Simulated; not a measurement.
# NaAl3Si4Se: a trial structure relaxed, part 2 of 3

Aim: relax a trial structure of NaAl3Si4Se and see where it ends.

DFT PBE, scalar-relativistic, plane waves, PAW. The steps go on from the part before.

### Step 3. Rough relaxation on the coarse mesh

File input.yaml:

```yaml
crystal:
  lattice:
    - [5.50117172, 0.0, 0.0]
    - [0.0, 5.50117172, 0.0]
    - [0.0, 0.0, 5.50117172]
  atoms:
    - { symbol: Na, position: [0.0, 0.0, 0.0] }
    - { symbol: Al, position: [0.0, 0.5, 0.0] }
    - { symbol: Al, position: [0.0, 0.0, 0.5] }
    - { symbol: Al, position: [0.5, 0.0, 0.0] }
    - { symbol: Si, position: [0.24809466, 0.24809466, 0.24809466] }
    - { symbol: Si, position: [0.75190534, 0.75190534, 0.24809466] }
    - { symbol: Si, position: [0.24809466, 0.75190534, 0.75190534] }
    - { symbol: Si, position: [0.75190534, 0.24809466, 0.75190534] }
    - { symbol: Se, position: [0.5, 0.5, 0.5] }
basis:
  ecutwfc: 420
kpoints:
  mp_grid: { grid: [4, 4, 4] }
hamiltonian:
  xc: pbe
scf:
  occupations: { method: gaussian, width: 0.1 }
  lower_state_search: "off"
output:
  forces: true
  stress: true
  eigenvalues: true
relax:
  adjacent_minimum: "off"
  f_tol: 0.04
  max_steps: 70
  cell: { stress_tol: 0.4 }
```

Run with:

```sh
$ dft run input.yaml --threads 1 --pin off --max-ram 2048MiB --backend cpu --events-out ev --progress --plain --runs-dir out
```

Standard output:

```text
Warning: RAYON_NUM_THREADS=1 ignored (pool sized by the plan → 1); use --threads N
Engine: dft, x86_64-unknown-linux-gnu
Pseudopotentials: kind: paw
Pseudopotential: Na, paw, valence charge 9, recommended cutoff 420 eV (normal), Na.paw
Pseudopotential: Al, paw, valence charge 3, recommended cutoff 420 eV (normal), Al.paw
Pseudopotential: Si, paw, valence charge 4, recommended cutoff 420 eV (normal), Si.paw
Pseudopotential: Se, paw, valence charge 16, recommended cutoff 420 eV (normal), Se.paw
Functional definition: PBE
  parameter kappa = 0.804
  parameter beta = 0.06672455060314922
  exchange = pbe_x(kappa = kappa, mu = beta*pi^2/3)
  correlation = pbe_c(beta = beta)
Crystal: 9 atoms, lattice volume = 166.481 Å³
Basis set: ecut = 420 eV, 3239 PW (Γ), exchange–correlation on 80×80×80 points (8 copies of the dense FFT grid, shifted against one another)
Bands: 34, of which v1, the nominal top of the filled ones, is band 25 counted from 1 (24 counted from 0)
Symmetry: 24 space group operations
Space group: P-43m (ITA 215), of the structure as read, at distance tolerance 5.5e-5 Å
k-points: 10 of 64 (time reversal used)
Non-local potential: Na, projectors of the file, l = 0: 3, l = 1: 2, l = 2: 1
Non-local potential: Al, projectors of the file, l = 0: 2, l = 1: 2, l = 2: 1
Non-local potential: Si, projectors of the file, l = 0: 2, l = 1: 2, l = 2: 2
Non-local potential: Se, projectors of the file, l = 0: 2, l = 1: 2, l = 2: 3, l = 3: 1
PAW form: soft (Blöchl's): semilocal exchange-correlation on the pseudo side does not see the compensation charge
PAW one-centre angular grid: Na, 110 points (default); XC on 64 Gauss nodes
PAW one-centre angular grid: Al, 110 points (default); XC on 64 Gauss nodes
PAW one-centre angular grid: Si, 110 points (default); XC on 64 Gauss nodes
PAW one-centre angular grid: Se, 590 points (default); XC on 64 Gauss nodes
Initial density: superposition of atomic densities (neutral atoms: chi_scale 0, normalization atom), corrected by the library's trained network
Initial wavefunctions: pseudopotential atomic-orbital guess
Functional: x = pbe(κ = 0.804, μ = 0.2195149727645171), c = pbe(β = 0.06672455060314922)
SCF iter   1: F=—  HF=-11106.480901 eV  |F-HF|=—  |Δ(HF+E_count)|=         —  Δρ=5.09e-3  dr2=1.77e-1  ethr=1.77e-3  ⟨swp⟩=8.7  Hψ=1690  notcnv=0
preconditioner: auto → Resta (q_TF=auto, 2.233 Å⁻¹)  ε∞=5.1  [insulator: Δε(μ)=0.111 eV  Ē_g=7.995 eV  σ=0.100 eV  W_gap=0.52  n_scr=26 (ndim 8)  ℏωp=16.3 eV  f_vac=0.000  D(μ)=2.57/eV (n_scr^D=18)  ε∞_Penn≈5.1]
SCF iter   2: F=—  HF=-11106.440494 eV  |F-HF|=—  |Δ(HF+E_count)|=   4.04e-2  Δρ=2.01e-3  dr2=2.40e-2  ethr=3.54e-4  ⟨swp⟩=2.0  Hψ=450  notcnv=0  defer=8
preconditioner: auto → Kerker (q_TF=auto, 2.233 Å⁻¹)  [metal: Δε(μ)=0.088 eV  Ē_g=8.003 eV  σ=0.100 eV  W_gap=0.45  n_scr=26 (ndim 8)  ℏωp=16.3 eV  f_vac=0.000  D(μ)=2.76/eV (n_scr^D=18)]
SCF iter   3: F=—  HF=-11106.434935 eV  |F-HF|=—  |Δ(HF+E_count)|=   5.56e-3  Δρ=5.22e-4  dr2=3.97e-4  ethr=4.80e-5  ⟨swp⟩=2.2  Hψ=452  notcnv=0  defer=8
SCF iter   4: F=—  HF=-11106.434970 eV  |F-HF|=—  |Δ(HF+E_count)|=   3.58e-5  Δρ=2.85e-4  dr2=1.40e-4  ethr=7.95e-7  ⟨swp⟩=2.4  Hψ=557  notcnv=0  defer=8
SCF iter   5: F=—  HF=-11106.435033 eV  |F-HF|=—  |Δ(HF+E_count)|=   6.22e-5  Δρ=7.13e-5  dr2=1.66e-5  ethr=2.81e-7  ⟨swp⟩=2.3  Hψ=453  notcnv=0  defer=8
SCF iter   6: F=—  HF=-11106.435215 eV  |F-HF|=—  |Δ(HF+E_count)|=   1.83e-4  Δρ=3.12e-5  dr2=1.44e-6  ethr=3.33e-8  ⟨swp⟩=2.0  Hψ=583  notcnv=0  defer=16
SCF iter   7: F=—  HF=-11106.435215 eV  |F-HF|=—  |Δ(HF+E_count)|=   2.91e-7  Δρ=1.05e-5  dr2=2.08e-7  ethr=2.87e-9  ⟨swp⟩=2.1  Hψ=524  notcnv=0  defer=16
SCF iter   8: F=-11106.435215 eV  HF=-11106.435215 eV  |F-HF|=5.80e-10  |Δ(HF+E_count)|=   1.08e-7  Δρ=2.50e-6  dr2=1.58e-8  ethr=2.00e-10  ⟨swp⟩=9.8  Hψ=1529  notcnv=0
SCF 1 converged in 8 iterations: F = -11106.435215 eV  dr2 = 1.58e-8
relax step   1: F+E_penalty+E_count = -11106.43521531 eV  Δ(F+E_penalty+E_count) = +0.000e0 eV  max|allowed force component| = 8.581e-1 eV/Å  Δτ_max = 0.0000 Å  P = +18.627 GPa  Ω = 166.481 Å³  (8 SCF iters, dr2 threshold 1.00e-7 eV, accepted)
Crystal: 9 atoms, lattice volume = 189.431 Å³
Basis set: ecut = 420 eV, 3743 PW (Γ), exchange–correlation on 80×80×80 points (8 copies of the dense FFT grid, shifted against one another)
Initial density: handed on by an earlier stage of this run
Initial wavefunctions: those handed on with the density
SCF iter   1: F=—  HF=-11108.511895 eV  |F-HF|=—  |Δ(HF+E_count)|=         —  Δρ=1.50e-2  dr2=1.67e0  ethr=3.10e-3  ⟨swp⟩=8.8  Hψ=1734  notcnv=0  defer=1
preconditioner: auto → Kerker (q_TF=auto, 2.185 Å⁻¹)  [metal: Δε(μ)=0.097 eV  Ē_g=6.861 eV  σ=0.100 eV  W_gap=0.49  n_scr=26 (ndim 8)  ℏωp=14.8 eV  f_vac=0.000  D(μ)=3.74/eV (n_scr^D=18)]
SCF iter   2: F=—  HF=-11108.231174 eV  |F-HF|=—  |Δ(HF+E_count)|=   2.81e-1  Δρ=7.35e-3  dr2=4.92e-1  ethr=3.10e-3  ⟨swp⟩=2.2  Hψ=468  notcnv=0  defer=12
SCF iter   3: F=—  HF=-11108.132530 eV  |F-HF|=—  |Δ(HF+E_count)|=   9.86e-2  Δρ=2.30e-3  dr2=3.51e-2  ethr=9.83e-4  ⟨swp⟩=3.0  Hψ=645  notcnv=0  defer=27
SCF iter   4: F=—  HF=-11108.119532 eV  |F-HF|=—  |Δ(HF+E_count)|=   1.30e-2  Δρ=1.74e-3  dr2=8.98e-3  ethr=7.02e-5  ⟨swp⟩=2.0  Hψ=585  notcnv=0  defer=27
SCF iter   5: F=—  HF=-11108.121331 eV  |F-HF|=—  |Δ(HF+E_count)|=   1.80e-3  Δρ=4.87e-4  dr2=5.70e-4  ethr=1.80e-5  ⟨swp⟩=2.0  Hψ=562  notcnv=0  defer=27
SCF iter   6: F=—  HF=-11108.121534 eV  |F-HF|=—  |Δ(HF+E_count)|=   2.03e-4  Δρ=1.66e-4  dr2=6.81e-5  ethr=1.14e-6  ⟨swp⟩=2.0  Hψ=564  notcnv=0  defer=27
SCF iter   7: F=—  HF=-11108.121537 eV  |F-HF|=—  |Δ(HF+E_count)|=   2.68e-6  Δρ=5.05e-5  dr2=6.26e-6  ethr=1.36e-7  ⟨swp⟩=2.0  Hψ=553  notcnv=0  defer=27
SCF iter   8: F=-11108.121538 eV  HF=-11108.121538 eV  |F-HF|=1.10e-7  |Δ(HF+E_count)|=   1.34e-6  Δρ=2.10e-5  dr2=8.34e-7  ethr=1.80e-9  ⟨swp⟩=12.3  Hψ=1965  notcnv=0
SCF 2 converged in 8 iterations: F = -11108.121538 eV  dr2 = 8.34e-7
relax step   2: F+E_penalty+E_count = -11108.12153798 eV  Δ(F+E_penalty+E_count) = -1.686e0 eV  max|allowed force component| = 4.284e-1 eV/Å  Δτ_max = 0.0130 Å  P = +5.563 GPa  Ω = 189.431 Å³  energy of the carried Pulay correction = -4.435e-3 eV  (8 SCF iters, dr2 threshold 9.00e-7 eV, accepted)
Crystal: 9 atoms, lattice volume = 200.543 Å³
Basis set: ecut = 420 eV, 3887 PW (Γ), exchange–correlation on 80×80×80 points (8 copies of the dense FFT grid, shifted against one another)
iter 1 solved again at ethr=6.76e-4 eV; its pass at ethr=3.10e-3 eV (dr2=3.38e-1 eV) is discarded
SCF iter   1: F=—  HF=-11108.490517 eV  |F-HF|=—  |Δ(HF+E_count)|=         —  Δρ=6.58e-3  dr2=3.42e-1  ethr=6.76e-4  ⟨swp⟩=1.3  Hψ=1909  notcnv=0
preconditioner: auto → Kerker (q_TF=auto, 2.164 Å⁻¹)  [metal: Δε(μ)=0.084 eV  Ē_g=6.680 eV  σ=0.100 eV  W_gap=0.44  n_scr=32 (ndim 8)  ℏωp=14.4 eV  f_vac=0.000  D(μ)=4.13/eV (n_scr^D=26)]
SCF iter   2: F=—  HF=-11108.434654 eV  |F-HF|=—  |Δ(HF+E_count)|=   5.59e-2  Δρ=3.22e-3  dr2=9.84e-2  ethr=6.76e-4  ⟨swp⟩=2.5  Hψ=568  notcnv=0
SCF iter   3: F=—  HF=-11108.414579 eV  |F-HF|=—  |Δ(HF+E_count)|=   2.01e-2  Δρ=1.09e-3  dr2=1.08e-2  ethr=1.97e-4  ⟨swp⟩=2.0  Hψ=571  notcnv=0
SCF iter   4: F=—  HF=-11108.410275 eV  |F-HF|=—  |Δ(HF+E_count)|=   4.30e-3  Δρ=7.36e-4  dr2=1.96e-3  ethr=2.15e-5  ⟨swp⟩=2.0  Hψ=552  notcnv=0
SCF iter   5: F=—  HF=-11108.410572 eV  |F-HF|=—  |Δ(HF+E_count)|=   2.97e-4  Δρ=2.26e-4  dr2=8.51e-5  ethr=3.91e-6  ⟨swp⟩=2.0  Hψ=579  notcnv=0
SCF iter   6: F=—  HF=-11108.410690 eV  |F-HF|=—  |Δ(HF+E_count)|=   1.18e-4  Δρ=7.37e-5  dr2=2.24e-5  ethr=1.70e-7  ⟨swp⟩=2.0  Hψ=571  notcnv=0
SCF iter   7: F=—  HF=-11108.410702 eV  |F-HF|=—  |Δ(HF+E_count)|=   1.25e-5  Δρ=2.06e-5  dr2=9.59e-7  ethr=4.48e-8  ⟨swp⟩=2.0  Hψ=575  notcnv=0
SCF iter   8: F=-11108.410703 eV  HF=-11108.410703 eV  |F-HF|=7.60e-8  |Δ(HF+E_count)|=   7.75e-7  Δρ=1.01e-5  dr2=1.69e-7  ethr=1.80e-9  ⟨swp⟩=8.6  Hψ=1635  notcnv=0
SCF 3 converged in 8 iterations: F = -11108.410703 eV  dr2 = 1.69e-7
relax step   3: F+E_penalty+E_count = -11108.41070299 eV  Δ(F+E_penalty+E_count) = -2.892e-1 eV  max|allowed force component| = 9.107e-2 eV/Å  Δτ_max = 0.0306 Å  P = +1.398 GPa  Ω = 200.543 Å³  energy of the carried Pulay correction = -6.384e-3 eV  (8 SCF iters, dr2 threshold 9.00e-7 eV, accepted)
Crystal: 9 atoms, lattice volume = 204.623 Å³
Basis set: ecut = 420 eV, 3911 PW (Γ), exchange–correlation on 80×80×80 points (8 copies of the dense FFT grid, shifted against one another)
iter 1 solved again at ethr=7.21e-5 eV; its pass at ethr=3.10e-3 eV (dr2=3.61e-2 eV) is discarded
SCF iter   1: F=—  HF=-11108.440848 eV  |F-HF|=—  |Δ(HF+E_count)|=         —  Δρ=2.10e-3  dr2=3.65e-2  ethr=7.21e-5  ⟨swp⟩=1.3  Hψ=1765  notcnv=0
preconditioner: auto → Kerker (q_TF=auto, 2.157 Å⁻¹)  [metal: Δε(μ)=0.055 eV  Ē_g=7.280 eV  σ=0.100 eV  W_gap=0.30  n_scr=32 (ndim 8)  ℏωp=14.7 eV  f_vac=0.000  D(μ)=4.21/eV (n_scr^D=26)]
SCF iter   2: F=—  HF=-11108.434928 eV  |F-HF|=—  |Δ(HF+E_count)|=   5.92e-3  Δρ=1.04e-3  dr2=1.09e-2  ethr=7.21e-5  ⟨swp⟩=1.0  Hψ=340  notcnv=0
SCF iter   3: F=—  HF=-11108.432892 eV  |F-HF|=—  |Δ(HF+E_count)|=   2.04e-3  Δρ=3.42e-4  dr2=9.39e-4  ethr=2.17e-5  ⟨swp⟩=2.0  Hψ=581  notcnv=0
SCF iter   4: F=—  HF=-11108.432387 eV  |F-HF|=—  |Δ(HF+E_count)|=   5.06e-4  Δρ=2.54e-4  dr2=2.25e-4  ethr=1.88e-6  ⟨swp⟩=2.0  Hψ=543  notcnv=0
SCF iter   5: F=—  HF=-11108.432682 eV  |F-HF|=—  |Δ(HF+E_count)|=   2.95e-4  Δρ=8.13e-5  dr2=1.35e-5  ethr=4.50e-7  ⟨swp⟩=2.0  Hψ=579  notcnv=0
SCF iter   6: F=—  HF=-11108.432659 eV  |F-HF|=—  |Δ(HF+E_count)|=   2.30e-5  Δρ=2.56e-5  dr2=2.75e-6  ethr=2.69e-8  ⟨swp⟩=2.0  Hψ=583  notcnv=0
SCF iter   7: F=-11108.432660 eV  HF=-11108.432660 eV  |F-HF|=1.00e-7  |Δ(HF+E_count)|=   1.59e-6  Δρ=8.42e-6  dr2=1.39e-7  ethr=1.80e-9  ⟨swp⟩=8.1  Hψ=1752  notcnv=0
SCF 4 converged in 7 iterations: F = -11108.432660 eV  dr2 = 1.39e-7
relax step   4: F+E_penalty+E_count = -11108.43266036 eV  Δ(F+E_penalty+E_count) = -2.196e-2 eV  max|allowed force component| = 8.083e-3 eV/Å  Δτ_max = 0.0079 Å  P = +0.176 GPa  Ω = 204.623 Å³  energy of the carried Pulay correction = -7.071e-3 eV  (7 SCF iters, dr2 threshold 9.00e-7 eV, accepted)
Initial wavefunctions: pseudopotential atomic-orbital guess (no wavefunctions were taken with the density)
iter 1 solved again at ethr=4.01e-7 eV; its pass at ethr=3.10e-3 eV (dr2=2.00e-4 eV) is discarded
SCF iter   1: F=—  HF=-11108.439560 eV  |F-HF|=—  |Δ(HF+E_count)|=         —  Δρ=6.76e-4  dr2=3.45e-5  ethr=4.01e-7  ⟨swp⟩=2.8  Hψ=2322  notcnv=0
preconditioner: auto → Kerker (q_TF=auto, 2.157 Å⁻¹)  [metal: Δε(μ)=0.139 eV  Ē_g=7.275 eV  σ=0.100 eV  W_gap=0.49  n_scr=32 (ndim 8)  ℏωp=14.7 eV  f_vac=0.000  D(μ)=4.28/eV (n_scr^D=26)]
SCF iter   2: F=—  HF=-11108.447915 eV  |F-HF|=—  |Δ(HF+E_count)|=   8.35e-3  Δρ=3.43e-4  dr2=7.23e-6  ethr=6.91e-8  ⟨swp⟩=2.0  Hψ=491  notcnv=0
SCF iter   3: F=—  HF=-11108.450796 eV  |F-HF|=—  |Δ(HF+E_count)|=   2.88e-3  Δρ=2.74e-5  dr2=1.32e-7  ethr=1.45e-8  ⟨swp⟩=2.0  Hψ=533  notcnv=0
SCF iter   4: F=—  HF=-11108.450811 eV  |F-HF|=—  |Δ(HF+E_count)|=   1.52e-5  Δρ=2.51e-6  dr2=2.20e-8  ethr=2.64e-10  ⟨swp⟩=2.0  Hψ=531  notcnv=0
SCF iter   5: F=—  HF=-11108.450811 eV  |F-HF|=—  |Δ(HF+E_count)|=   2.19e-8  Δρ=1.18e-6  dr2=6.52e-9  ethr=1.15e-11  ⟨swp⟩=5.9  Hψ=1312  notcnv=0
SCF iter   6: F=-11108.450811 eV  HF=-11108.450811 eV  |F-HF|=5.82e-10  |Δ(HF+E_count)|=   2.26e-9  Δρ=5.06e-7  dr2=1.14e-9  ethr=1.15e-11  ⟨swp⟩=4.0  Hψ=1037  notcnv=0
SCF 5 converged in 6 iterations: F = -11108.450811 eV  dr2 = 1.14e-9
relax step   5: F+E_penalty+E_count = -11108.45081083 eV  Δ(F+E_penalty+E_count) = -1.815e-2 eV  max|allowed force component| = 7.353e-3 eV/Å  Δτ_max = 0.0000 Å  P = +0.287 GPa  Ω = 204.623 Å³  stress off target by 2.87e-1 GPa  SCF on the basis re-selected at this cell (its energy is not comparable with the rows above)  (6 SCF iters)
basis re-selected at this cell: Δ(F+E_penalty+E_count) = -1.815e-2 eV, ΔP = +0.110 GPa vs the last step (what re-selecting the basis moved, of the pressure what is left beyond the Pulay correction that the steps carried, after the strain that the cell walked since its last selection, with what the two solves' SCF thresholds leave and, on support functions, any second-order correction that the steps lacked; it is no measure of the basis error at this ecutwfc). This SCF's stress stands 2.87e-1 GPa from its target on what of the cell is left free (relax.cell.stress_tol is 4.00e-1 GPa) and its largest allowed force component is 7.35e-3 eV/Å (relax.f_tol is 4.00e-2 eV/Å): within both
SCF converged after 6 iterations
Free energy (F): -11108.450811 eV
Harris-Foulkes:  -11108.450811 eV  (|F-HF|=5.82e-10)
Internal energy: -11108.429429 eV  (E = F + TS)
E sigma→0 (E₀):  -11108.440120 eV
Entropy (-TS):   -0.021382 eV (-2.376 meV/atom)
Fermi energy:    5.006182 eV
--- Per-component energies (eV) ---
  E_band       = -638.315474
  E_kinetic    = 458.466977
  E_local      = -4886.524929  (includes V_loc(G=0)·N_el)
  E_nonlocal   = -342.938746
  E_hartree    = 2194.671222
  E_xc         = -477.547806
  E_vxc        = -414.558608  (∫ρ·V_xc dr)
  E_paw        = -5627.502024  (= ΣΔE_a)
  E_vpaw       = 157.896969  (= ΣTr[D̂ρ^β])
  E_aug_tail   = -0.000606  (compensation charges beyond the density's cutoff)
  E_ewald      = -2427.053517
  E_smearing   = -0.021382  (= −TS)
  E_closure    = -0.000000  (closes the sum)
  Σ components = -11108.450811   (vs F -11108.450811, Δ=0.00e0)
--- Forces (eV/Å), atoms counted from 1 ---
  atom   1  Na     0.00000000    -0.00000000     0.00000000
  atom   2  Al    -0.00000000     0.00000000     0.00000000
  atom   3  Al     0.00000000    -0.00000000     0.00000000
  atom   4  Al    -0.00000000     0.00000000     0.00000000
  atom   5  Si     0.00735331     0.00735331     0.00735331
  atom   6  Si    -0.00735331    -0.00735331     0.00735331
  atom   7  Si     0.00735331    -0.00735331    -0.00735331
  atom   8  Si    -0.00735331     0.00735331    -0.00735331
  atom   9  Se     0.00000000     0.00000000    -0.00000000
  max |Σ_I F_I| component: 4.45e-17 eV/Å
--- Stress (GPa, compression-positive) ---
        0.286628      -0.000000      -0.000000
       -0.000000       0.286628      -0.000000
       -0.000000      -0.000000       0.286628
  P = ⅓ Tr σ = 0.2866 GPa (2.866 kbar)
--- Band table (eV; the first three rows and the last of 10) ---
  k-point 0: bands = ["-47.0830", "-44.1825", "-44.1825", "-44.1825", "-44.1795", "-44.1795", "-19.0460", "-19.0460", "-19.0460", "-9.5536", "-3.7209", "-2.4815", "-2.4815", "-2.4815", "0.1619", "0.1619", "1.1655", "1.1655", "1.1655", "3.6666", "3.6666", "3.6666", "4.3548", "5.2094", "5.2094", "5.2094", "5.9623", "5.9623", "5.9623", "6.7765", "6.7765", "7.4982", "7.4982", "7.4982"]
  k-point 1: bands = ["-47.0830", "-44.1825", "-44.1825", "-44.1825", "-44.1795", "-44.1795", "-19.0462", "-19.0460", "-19.0460", "-9.5426", "-3.8121", "-2.5014", "-2.4439", "-2.4439", "0.2703", "0.3835", "1.0606", "1.0606", "1.2014", "3.1241", "3.5107", "3.5107", "4.0159", "4.7582", "4.7582", "4.9633", "6.1368", "6.7749", "6.7749", "7.0804", "7.4603", "7.8747", "8.3493", "8.3493"]
  k-point 2: bands = ["-47.0830", "-44.1825", "-44.1825", "-44.1825", "-44.1795", "-44.1795", "-19.0465", "-19.0460", "-19.0460", "-9.5314", "-3.9061", "-2.4876", "-2.4045", "-2.4045", "0.2584", "0.4012", "0.9454", "0.9454", "2.1383", "2.6832", "2.7020", "3.5329", "3.5329", "4.2840", "4.2840", "5.5323", "5.8106", "7.8251", "8.1578", "8.1578", "8.4082", "8.9571", "8.9585", "8.9585"]
  k-point 9: bands = ["-47.0830", "-44.1825", "-44.1825", "-44.1825", "-44.1796", "-44.1796", "-19.0464", "-19.0464", "-19.0464", "-9.5008", "-3.0626", "-3.0626", "-3.0626", "-1.7705", "-0.5337", "-0.5337", "-0.5337", "2.5152", "2.5152", "2.5152", "3.8937", "4.7523", "4.7523", "5.0036", "5.0036", "5.0036", "6.7779", "6.7779", "6.7779", "7.6276", "7.6276", "7.6276", "8.6088", "8.6088"]
--- Relaxed structure (4 steps of the walk, 4 accepted, 1 SCFs on fresh bases) ---
  F+E_penalty+E_count = -11108.45081083 eV   max|allowed force component| = 7.353e-3 eV/Å   (the final SCF, on the basis selected at the relaxed cell)
  cell:  # Å, volume = 204.6229 Å³
    - [5.89275085748779, -1.9580287767936897e-33, -2.2469182684517754e-33]
    - [1.2518544638517033e-33, 5.892750857487791, 1.5407439555097887e-33]
    - [-1.0271626370065257e-33, 1.5407439555097887e-33, 5.892750857487791]
  atoms:
    - { symbol: Na, position: [1.7518727163666049e-19, 8.759363581833082e-20, 1.4014981730932908e-19] }
    - { symbol: Al, position: [1.7518727163666092e-19, 0.49999999999999994, 1.4014981730932792e-19] }
    - { symbol: Al, position: [1.7518727163666097e-19, 8.759363581833078e-20, 0.49999999999999994] }
    - { symbol: Al, position: [0.5, 8.759363581833054e-20, 1.401498173093301e-19] }
    - { symbol: Si, position: [0.2535028055179473, 0.25350280551794724, 0.25350280551794724] }
    - { symbol: Si, position: [0.7464971944820529, 0.7464971944820527, 0.25350280551794724] }
    - { symbol: Si, position: [0.2535028055179473, 0.7464971944820527, 0.7464971944820527] }
    - { symbol: Si, position: [0.7464971944820529, 0.25350280551794724, 0.7464971944820527] }
    - { symbol: Se, position: [0.5, 0.49999999999999994, 0.49999999999999994] }
```

Wall time 22 s (1 thread of Intel Xeon Platinum 8488C (Sapphire Rapids), shared host); peak memory 0.47 GiB.

Relaxation path:

```
step  energy from step 1 (eV/cell)  largest force component (eV/Å)  pressure (GPa)  volume (Å³)
   1                        0.0000                          0.8581           18.63       166.48
   2                       -1.6863                          0.4284            5.56       189.43
   3                       -1.9755                          0.0911            1.40       200.54
   4                       -1.9974                          0.0081            0.18       204.62
   5                       -2.0156                          0.0074            0.29       204.62
```

Step 1 is the start. Step 5 repeats the geometry before it on a plane-wave basis chosen anew for that cell, so its energy need not be comparable with the rows above.

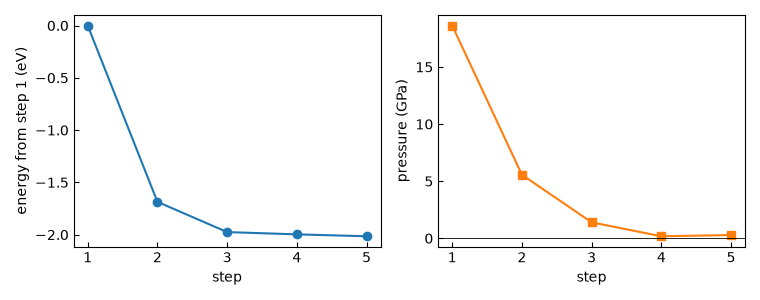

Energy and pressure along the relaxation.

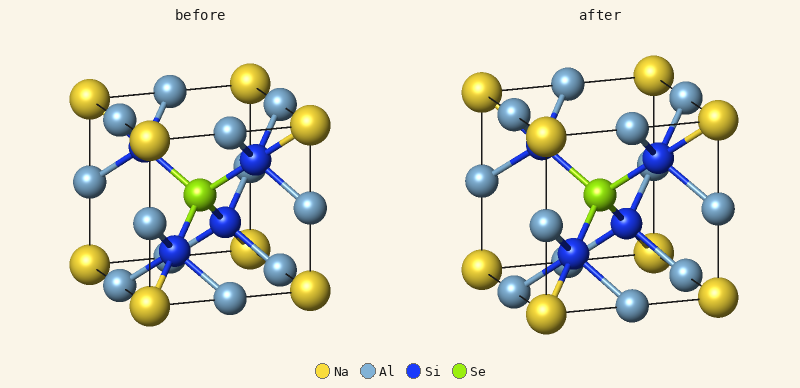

The structure before (left) and after (right) the relaxation, drawn at the same scale.

|  | before | after | change |
| --- | --- | --- | --- |
| a (Å) | 5.501 | 5.893 | +7.1 % |
| b (Å) | 5.501 | 5.893 | +7.1 % |
| c (Å) | 5.501 | 5.893 | +7.1 % |
| volume (Å³/atom) | 18.50 | 22.74 | +22.9 % |
| shortest distance (Å) | 2.364 | 2.516 | +6.4 % |
| space group (0.01 Å) | P-43m | P-43m | same |

The run keeps the 24 symmetry operations of the start, so it could not have lowered the symmetry.

(Continued in part 3 of 3.)
